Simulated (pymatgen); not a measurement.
# Cs₃MnI₅ with part of its Cs replaced by Li

Cs₃MnI₅ in the orthorhombic space group Fmmm; a = 14.603 Å, b = 14.615 Å and c = 16.525 Å (computed by DFT). Kinematic patterns for Cu Kα radiation (1.5418 Å), with 10 %, 30 % and 50 % of the Cs atoms replaced at random by Li. Each pattern is scaled to its strongest line.

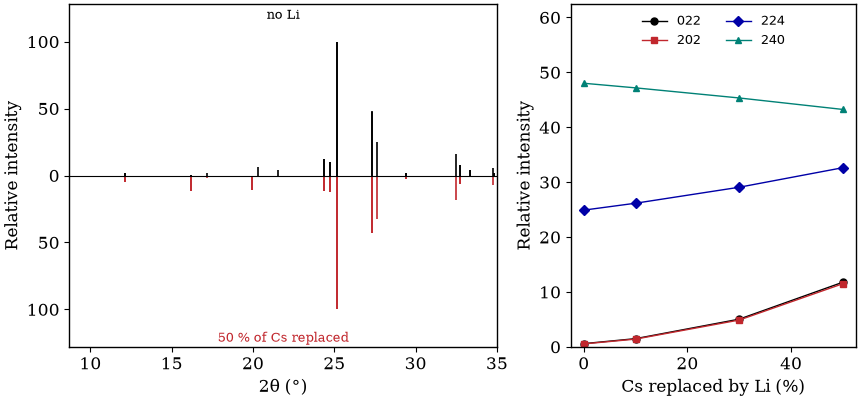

(022) at 16.19° changes most, from 1 % of the strongest line to 12 %. Li has 3 electrons, Cs 55, so the site scatters X-rays less strongly, and lines in which it adds to or cancels the other atoms grow or fade. The cell was kept fixed, so the lines stay where they are; in a real solid solution the lattice constants would change too and shift them. The structure is taken as given: this run doesn't tell whether it is the form that the compound takes at room conditions.

Measured cost of the runs behind these results (pymatgen, X-ray powder pattern, Cs3MnI5): 3 runs, 1.2 s each, on 1 thread of Arm Neoverse V2, shared host.
